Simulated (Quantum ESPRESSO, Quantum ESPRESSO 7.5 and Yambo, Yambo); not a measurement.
## Quasiparticle gap of MoS2 (2H monolayer) in Yambo

How does a plane-wave GW calculation on MoS2 (2H monolayer) run from the first input to the gap?

Calculated with Quantum ESPRESSO 7.5 and Yambo 5.3.0; PBE and many-body steps on it, plane waves.

**Experimental background.**

- Gap 2.44 eV: quasiparticle gap onset from absorbance critical point analysis; optical absorbance, critical point analysis; 300 K; monolayer (exfoliated monolayer on SiO2/Si) on SiO2 (“Impact of intrinsic and extrinsic imperfections on the electronic and optical properties of MoS2”, 2019, arxiv:1905.01242).

- Gap 1.88 eV: optical gap, neutral exciton X emission from Lorentzian deconvolution of PL; micro-photoluminescence, 488 nm excitation; 300 K; monolayer (CVD-grown monolayer wet-transferred on epitaxial PZT film, poled) on PbZr0.2Ti0.8O3 (“Reconfigurable Local Photoluminescence of Atomically-Thin Semiconductors via Ferroelectric-Assisted Effects”, 2019, pmc:6915559).

- Gap 2.33 eV: quasiparticle gap onset from absorbance critical point analysis; optical absorbance, critical point analysis; 300 K; monolayer (exfoliated monolayer on hBN) on hBN (“Impact of intrinsic and extrinsic imperfections on the electronic and optical properties of MoS2”, 2019, arxiv:1905.01242).

- Gap 1.9 eV: optical gap from PL peak energy, single layer; micro-photoluminescence, 532 nm excitation; monolayer (exfoliated pristine flake suspended over etched square in Si3N4) (“Ultraviolet-Ozone Treatment: An Effective Method for Fine-Tuning Optical and Electrical Properties of Suspended and Substrate-Supported MoS2”, 2023, pmc:10708269).

- Gap 2.4 eV: quasiparticle gap of monolayer from STS; scanning tunnelling spectroscopy; monolayer (CVD-grown on highly oriented pyrolytic graphite, n-type, UHV) on HOPG (“Nanoscale redox mapping at the MoS2-liquid interface”, 2021, pmc:7910562).

This is a selection; 32 further reports are not listed.

## 1. The starting structure

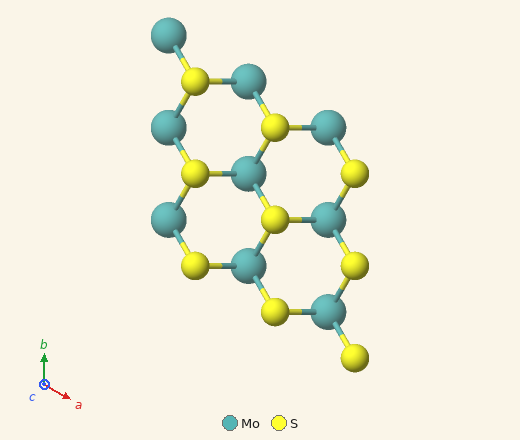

The starting structure, seen from above (molybdenum teal, sulfur yellow). 3×3×1 cells are drawn.

The cell holds 3 atoms: 1 Mo and 2 S. Cell: a = 3.185 Å, b = 3.185 Å, c = 16.000 Å, α = 90.0°, β = 90.0°, γ = 120.0°. Vacuum lies along c.

The structure was relaxed with PBE. The runs that relaxed it are not among those shown.

## 2. Ground state

This step: Quantum ESPRESSO 7.5; DFT, PBE with spin-orbit coupling, plane waves, norm-conserving pseudopotentials.

The ground-state density comes first.

pw.in

```
&control
  calculation = 'scf'
  prefix = 'x'
  outdir = 'o'
  pseudo_dir = 'pseudo'
/
&system
  ibrav = 0
  nat = 3
  ntyp = 2
  ecutwfc = 72.0
  nbnd = 36
  force_symmorphic = .true.
  noncolin = .true.
  lspinorb = .true.
/
&electrons
  conv_thr = 1e-10
  electron_maxstep = 80
  mixing_beta = 0.5
/
ATOMIC_SPECIES
  Mo 95.95 Mo.upf
  S 32.06 S.upf
CELL_PARAMETERS angstrom
  3.1851870510 -0.0000000003 0.0000000000
  -1.5925935253 2.7584529021 0.0000000000
  0.0000000000 0.0000000000 16.0000000000
ATOMIC_POSITIONS crystal
  Mo 0.3333333333 0.6666666667 0.5000000000
  S 0.6666666667 0.3333333333 0.5976878787
  S 0.6666666667 0.3333333333 0.4023121213
K_POINTS automatic
  12 12 1 0 0 0
```

Launch:

```sh
> OMP_NUM_THREADS=1 mpirun -n 4 pw.x -nk 4 -in pw.in > pw.out
```

What it wrote:

```text
Program PWSCF v.7.5 starts

     This program is part of the open-source Quantum ESPRESSO suite
     for quantum simulation of materials; please cite
         "P. Giannozzi et al., J. Phys.:Condens. Matter 21 395502 (2009);
         "P. Giannozzi et al., J. Phys.:Condens. Matter 29 465901 (2017);
         "P. Giannozzi et al., J. Chem. Phys. 152 154105 (2020);
     in publications or presentations arising from this work. More details at
     Message from routine setup:
     using ibrav=0 with symmetry is DISCOURAGED, use correct ibrav instead

     G-vector sticks info

     bravais-lattice index     =            0
     lattice parameter (alat)  =       6.0191  a.u.
     unit-cell volume          =     948.6742 (a.u.)^3
     number of atoms/cell      =            3
     number of atomic types    =            2
     number of electrons       =        26.00
     number of Kohn-Sham states=           36
     kinetic-energy cutoff     =      72.0000  Ry
     charge density cutoff     =     288.0000  Ry
     scf convergence threshold =      1.0E-10
     mixing beta               =       0.5000
     number of iterations used =            8  plain     mixing
     Exchange-correlation= PBE
                           (   1   4   3   4   0   0   0)
     Non magnetic calculation with spin-orbit

     celldm(1)=   6.019131  celldm(2)=   0.000000  celldm(3)=   0.000000
     celldm(4)=   0.000000  celldm(5)=   0.000000  celldm(6)=   0.000000

     crystal axes: (cart. coord. in units of alat)
               a(1) = (   1.000000  -0.000000   0.000000 )
               a(2) = (  -0.500000   0.866025   0.000000 )
               a(3) = (   0.000000   0.000000   5.023253 )

     reciprocal axes: (cart. coord. in units 2 pi/alat)
               b(1) = (  1.000000  0.577350 -0.000000 )
               b(2) = (  0.000000  1.154701 -0.000000 )
               b(3) = ( -0.000000 -0.000000  0.199074 )
     Pseudo is Norm-conserving + core correction, Zval = 14.0
     Generated using ONCVPSP code by D. R. Hamann
     Using radial grid of 1640 points, 10 beta functions with:
     Pseudo is Norm-conserving + core correction, Zval =  6.0
     Generated using ONCVPSP code by D. R. Hamann
     Using radial grid of 1146 points, 10 beta functions with:
     Mo               14.00    95.95000     Mo( 1.00)
     S                 6.00    32.06000     S ( 1.00)

     12 Sym. Ops. (no inversion) found

   Cartesian axes

     site n.     atom                  positions (alat units)
         1        Mo     tau(   1) = (  -0.0000000   0.5773503   2.5116264  )
         2        S      tau(   2) = (   0.5000000   0.2886751   3.0023374  )
         3        S      tau(   3) = (   0.5000000   0.2886751   2.0209155  )

     number of k points=    19
                       cart. coord. in units 2pi/alat
        k(    1) = (   0.0000000   0.0000000   0.0000000), wk =   0.0069444
        k(    2) = (   0.0000000   0.0962250   0.0000000), wk =   0.0416667
        k(    3) = (   0.0000000   0.1924501   0.0000000), wk =   0.0416667
        k(    4) = (   0.0000000   0.2886751   0.0000000), wk =   0.0416667
        k(    5) = (   0.0000000   0.3849002   0.0000000), wk =   0.0416667
        k(    6) = (   0.0000000   0.4811252   0.0000000), wk =   0.0416667
        k(    7) = (  -0.0000000  -0.5773503   0.0000000), wk =   0.0208333
        k(    8) = (   0.0833333   0.1443376   0.0000000), wk =   0.0416667
        k(    9) = (   0.0833333   0.2405626   0.0000000), wk =   0.0833333
        k(   10) = (   0.0833333   0.3367877   0.0000000), wk =   0.0833333
     [... 7 further rows ...]
        k(   18) = (   0.2500000   0.5292377   0.0000000), wk =   0.0833333
        k(   19) = (   0.3333333   0.5773503   0.0000000), wk =   0.0138889

     Dense  grid:    78259 G-vectors     FFT dimensions: (  36,  36, 180)

     Initial potential from superposition of free atoms

     starting charge      25.9985, renormalised to      26.0000
     Starting wfcs are   36 randomized atomic wfcs

     per-process dynamical memory:   162.1 Mb

     Self-consistent Calculation

     iteration #  1     ecut=    72.00 Ry     beta= 0.50

     total energy              =    -184.68556227 Ry
     estimated scf accuracy    <       0.45582217 Ry

     iteration #  2     ecut=    72.00 Ry     beta= 0.50

     total energy              =    -184.62446645 Ry
     estimated scf accuracy    <       1.81057798 Ry

     iteration #  3     ecut=    72.00 Ry     beta= 0.50

     total energy              =    -184.88441335 Ry
     estimated scf accuracy    <       0.02969407 Ry

     iteration #  4     ecut=    72.00 Ry     beta= 0.50

     total energy              =    -184.88766239 Ry
     estimated scf accuracy    <       0.00152034 Ry

     iteration #  5     ecut=    72.00 Ry     beta= 0.50

     total energy              =    -184.88799280 Ry
     estimated scf accuracy    <       0.00010873 Ry

     iteration #  6     ecut=    72.00 Ry     beta= 0.50

     total energy              =    -184.88800560 Ry
     estimated scf accuracy    <       0.00000406 Ry

     iteration #  7     ecut=    72.00 Ry     beta= 0.50

     total energy              =    -184.88800713 Ry
     estimated scf accuracy    <       0.00000296 Ry

     iteration #  8     ecut=    72.00 Ry     beta= 0.50

     total energy              =    -184.88800768 Ry
     estimated scf accuracy    <       0.00000025 Ry

     iteration #  9     ecut=    72.00 Ry     beta= 0.50

     total energy              =    -184.88800770 Ry
     estimated scf accuracy    <       0.00000005 Ry

     iteration # 10     ecut=    72.00 Ry     beta= 0.50

     total energy              =    -184.88800770 Ry
     estimated scf accuracy    <          3.0E-09 Ry

     iteration # 11     ecut=    72.00 Ry     beta= 0.50

     total energy              =    -184.88800770 Ry
     estimated scf accuracy    <          3.4E-10 Ry

     iteration # 12     ecut=    72.00 Ry     beta= 0.50

     End of self-consistent calculation

          k = 0.0000 0.0000 0.0000 (  9735 PWs)   bands (ev):

   -60.5858 -60.5858 -36.3142 -36.3142 -33.8824 -33.8824 -33.7341 -33.7341
   -13.8071 -13.8071 -12.5062 -12.5062  -5.3261  -5.3261  -2.3746  -2.3746
    -2.3103  -2.3103  -1.4960  -1.4960  -1.2804  -1.2804  -1.1961  -1.1961
     0.2719   0.2719   2.9780   2.9780   3.0572   3.0572   3.2711   3.2711
     3.2716   3.2716   5.6132   5.6132

          k = 0.0000 0.0962 0.0000 (  9746 PWs)   bands (ev):

   -60.5834 -60.5834 -36.3210 -36.3210 -33.8854 -33.8854 -33.7506 -33.7506
   -13.7053 -13.7053 -12.4644 -12.4644  -5.2096  -5.2096  -2.5725  -2.5725
    -2.2346  -2.2346  -1.9889  -1.9889  -1.4008  -1.4008  -0.9006  -0.9006
     0.2191   0.2191   2.8778   2.8778   2.9946   2.9946   3.1460   3.1460
     3.2157   3.2157   5.7931   5.7931

          k = 0.0000 0.1925 0.0000 (  9742 PWs)   bands (ev):

   -60.5766 -60.5766 -36.3400 -36.3400 -33.8971 -33.8971 -33.7909 -33.7909
   -13.4159 -13.4159 -12.3455 -12.3455  -4.9165  -4.9165  -3.0923  -3.0923
    -2.6356  -2.6356  -1.9398  -1.9398  -1.7807  -1.7807  -0.8102  -0.8102
    -0.0166  -0.0166   2.5584   2.5584   2.8325   2.8325   2.8930   2.8930
     3.6117   3.6117   6.2106   6.2106

          k = 0.0000 0.2887 0.0000 (  9784 PWs)   bands (ev):

     [... further k-points ...]

     highest occupied, lowest unoccupied level (ev):     0.3244    1.9222

!    total energy              =    -184.88800770 Ry
     estimated scf accuracy    <          4.2E-11 Ry

     The total energy is the sum of the following terms:
     one-electron contribution =    -790.85934271 Ry
     hartree contribution      =     396.96589680 Ry
     xc contribution           =     -33.33958068 Ry
     ewald contribution        =     242.34501889 Ry

     convergence has been achieved in  12 iterations

     XML data file, charge density, pseudopotentials, collected wavefunctions

=------------------------------------------------------------------------------=
   JOB DONE.
=------------------------------------------------------------------------------=
```

Run time: 92 s. Hardware: 4 MPI ranks of Arm Neoverse V1, shared host; peak memory 1.1 GiB; 6.1 min of CPU time.

Numbers from this step:

| Quantity | Value |
| --- | --- |
| total energy | -2515.5295 eV |
| gap | 1.598 eV |
| k of the valence top | 0.3333, 0.3333, 0 |
| k of the conduction bottom | 0.3333, 0.3333, 0 |
| least direct gap | 1.598 eV |

The gap is direct, at (0.333, 0.333, 0.000).

## 3. Bands along the symmetry lines

The cheap functional maps the bands first; the places of the edges decide which points the dearer methods must see.

pw.in

```
&control
  calculation = 'bands'
  prefix = 'x'
  outdir = 'o'
  pseudo_dir = 'pseudo'
/
&system
  ibrav = 0
  nat = 3
  ntyp = 2
  ecutwfc = 72.0
  nbnd = 38
  force_symmorphic = .true.
  noncolin = .true.
  lspinorb = .true.
/
&electrons
  conv_thr = 1e-9
  electron_maxstep = 80
  diago_full_acc = .true.
  diago_thr_init = 5e-6
/
ATOMIC_SPECIES
  Mo 95.95 Mo.upf
  S 32.06 S.upf
CELL_PARAMETERS angstrom
  3.1851870510 -0.0000000003 0.0000000000
  -1.5925935253 2.7584529021 0.0000000000
  0.0000000000 0.0000000000 16.0000000000
ATOMIC_POSITIONS crystal
  Mo 0.3333333333 0.6666666667 0.5000000000
  S 0.6666666667 0.3333333333 0.5976878787
  S 0.6666666667 0.3333333333 0.4023121213
K_POINTS crystal
  25
  0.00000000 0.00000000 0.00000000 1
  0.06250000 0.00000000 0.00000000 1
  0.12500000 0.00000000 0.00000000 1
  0.18750000 0.00000000 0.00000000 1
  0.25000000 0.00000000 0.00000000 1
  0.31250000 0.00000000 0.00000000 1
  0.37500000 0.00000000 0.00000000 1
  0.43750000 0.00000000 0.00000000 1
  0.50000000 0.00000000 0.00000000 1
  0.47916667 0.04166667 0.00000000 1
  0.45833333 0.08333333 0.00000000 1
  0.43750000 0.12500000 0.00000000 1
  0.41666666 0.16666666 0.00000000 1
  0.39583333 0.20833333 0.00000000 1
  0.37500000 0.25000000 0.00000000 1
  0.35416666 0.29166666 0.00000000 1
  0.33333333 0.33333333 0.00000000 1
  0.29166666 0.29166666 0.00000000 1
  0.25000000 0.25000000 0.00000000 1
  0.20833333 0.20833333 0.00000000 1
  0.16666666 0.16666666 0.00000000 1
  0.12500000 0.12500000 0.00000000 1
  0.08333333 0.08333333 0.00000000 1
  0.04166667 0.04166667 0.00000000 1
  0.00000000 0.00000000 0.00000000 1
```

What it wrote:

```text
[banner, memory and clock lines left out]
Program PWSCF v.7.5 starts

     Atomic positions and unit cell read from directory:
     o/x.save/

     Message from routine setup:
     using ibrav=0 with symmetry is DISCOURAGED, use correct ibrav instead

     G-vector sticks info

     bravais-lattice index     =            0
     lattice parameter (alat)  =       6.0191  a.u.
     unit-cell volume          =     948.6742 (a.u.)^3
     number of atoms/cell      =            3
     number of atomic types    =            2
     number of electrons       =        26.00
     number of Kohn-Sham states=           38
     kinetic-energy cutoff     =      72.0000  Ry
     charge density cutoff     =     288.0000  Ry
     Exchange-correlation= PBE
                           (   1   4   3   4   0   0   0)
     Non magnetic calculation with spin-orbit

     celldm(1)=   6.019131  celldm(2)=   0.000000  celldm(3)=   0.000000
     celldm(4)=   0.000000  celldm(5)=   0.000000  celldm(6)=   0.000000

     crystal axes: (cart. coord. in units of alat)
               a(1) = (   1.000000  -0.000000   0.000000 )
               a(2) = (  -0.500000   0.866025   0.000000 )
               a(3) = (   0.000000   0.000000   5.023253 )

     reciprocal axes: (cart. coord. in units 2 pi/alat)
               b(1) = (  1.000000  0.577350 -0.000000 )
               b(2) = (  0.000000  1.154701 -0.000000 )
               b(3) = ( -0.000000 -0.000000  0.199074 )
     Pseudo is Norm-conserving + core correction, Zval = 14.0
     Generated using ONCVPSP code by D. R. Hamann
     Using radial grid of 1640 points, 10 beta functions with:
     Pseudo is Norm-conserving + core correction, Zval =  6.0
     Generated using ONCVPSP code by D. R. Hamann
     Using radial grid of 1146 points, 10 beta functions with:
     Mo               14.00    95.95000     Mo( 1.00)
     S                 6.00    32.06000     S ( 1.00)

     12 Sym. Ops. (no inversion) found

   Cartesian axes

     site n.     atom                  positions (alat units)
         1        Mo     tau(   1) = (  -0.0000000   0.5773503   2.5116264  )
         2        S      tau(   2) = (   0.5000000   0.2886751   3.0023374  )
         3        S      tau(   3) = (   0.5000000   0.2886751   2.0209155  )

     number of k points=    25
                       cart. coord. in units 2pi/alat
        k(    1) = (   0.0000000   0.0000000   0.0000000), wk =   0.0400000
        k(    2) = (   0.0625000   0.0360844   0.0000000), wk =   0.0400000
        k(    3) = (   0.1250000   0.0721688   0.0000000), wk =   0.0400000
[...]
[... 13 further rows ...]
        k(   24) = (   0.0416667   0.0721688   0.0000000), wk =   0.0400000
        k(   25) = (   0.0000000   0.0000000   0.0000000), wk =   0.0400000

     Dense  grid:    78259 G-vectors     FFT dimensions: (  36,  36, 180)

     The potential is recalculated from file :
     o/x.save/charge-density

     Starting wfcs are   36 randomized atomic wfcs +    2 random wfcs

     Band Structure Calculation

     End of band structure calculation

          k = 0.0000 0.0000 0.0000 (  9735 PWs)   bands (ev):

   -60.5859 -60.5859 -36.3143 -36.3143 -33.8825 -33.8825 -33.7342 -33.7342
   -13.8071 -13.8071 -12.5063 -12.5063  -5.3261  -5.3261  -2.3747  -2.3747
    -2.3104  -2.3104  -1.4960  -1.4960  -1.2805  -1.2805  -1.1961  -1.1961
[...]
3.2715   3.2715   5.6132   5.6132   6.0393   6.0393

          k = 0.0625 0.0361 0.0000 (  9744 PWs)   bands (ev):

[...]
3.2100   3.2100   5.7200   5.7200   6.1150   6.1150

          k = 0.1250 0.0722 0.0000 (  9746 PWs)   bands (ev):

[...]
3.3945   3.3945   5.9783   5.9783   6.3367   6.3367

[...]
k = 0.0417 0.0722 0.0000 (  9735 PWs)   bands (ev):

[...]
3.1922   3.2067   5.7521   5.7525   6.1400   6.1401

          k = 0.0000 0.0000 0.0000 (  9735 PWs)   bands (ev):

[...]
-2.3104  -2.3104  -1.4960  -1.4960  -1.2805  -1.2805  -1.1961  -1.1961
     0.2718   0.2718   2.9780   2.9780   3.0571   3.0571   3.2710   3.2710
     3.2715   3.2715   5.6132   5.6132   6.0393   6.4938

     XML data file, pseudopotentials, collected wavefunctions
```

Run time: 43 s. Hardware: 4 MPI ranks; peak memory 0.65 GiB; 2.8 min of CPU time.

This step gave:

```yaml
gap: 1.598 eV
k_of_the_valence_top: 0.3333, 0.3333, 0
k_of_the_conduction_bottom: 0.3333, 0.3333, 0
least_direct_gap: 1.598 eV
```

The gap is 1.598 eV, as in the run before at this level.

The electronic bands at the labelled points (eV, zero at the top of the highest filled band):

```csv
point,band 23,band 24,band 25,band 26,band 27,band 28,band 29,band 30
Γ,-1.52,-1.52,-0.05,-0.05,2.65,2.65,2.73,2.73
M,-1.04,-1.04,-0.68,-0.68,2.17,2.17,2.69,2.69
K,-2.21,-2.19,-0.15,0.00,1.60,1.60,2.99,3.02
Γ,-1.52,-1.52,-0.05,-0.05,2.65,2.65,2.73,2.73
```

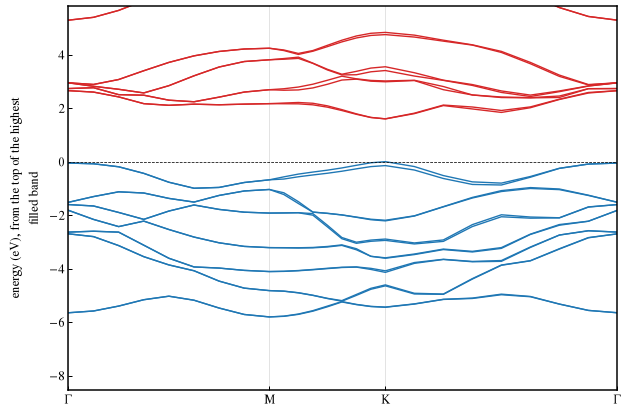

Electronic bands along the path; lines of filled and empty bands in two colours.

[end of part 1 of 3]

[Paths, hosts, dates, memory and timing lines, banners, echoed tables and standing remarks are left out of the program output.]

[Logs are printed without paths, hosts, clocks, repeated set-up lines and the standing remarks that a program may print on its own settings, such as how far it seeks lower states.]

[Runs of the session that timed out or met a known fault of the program may be left out.]

[Hosts, paths, dates, database ids (printed as entryN), source tags and the programs' standing remarks are cut or masked in the printed files.]
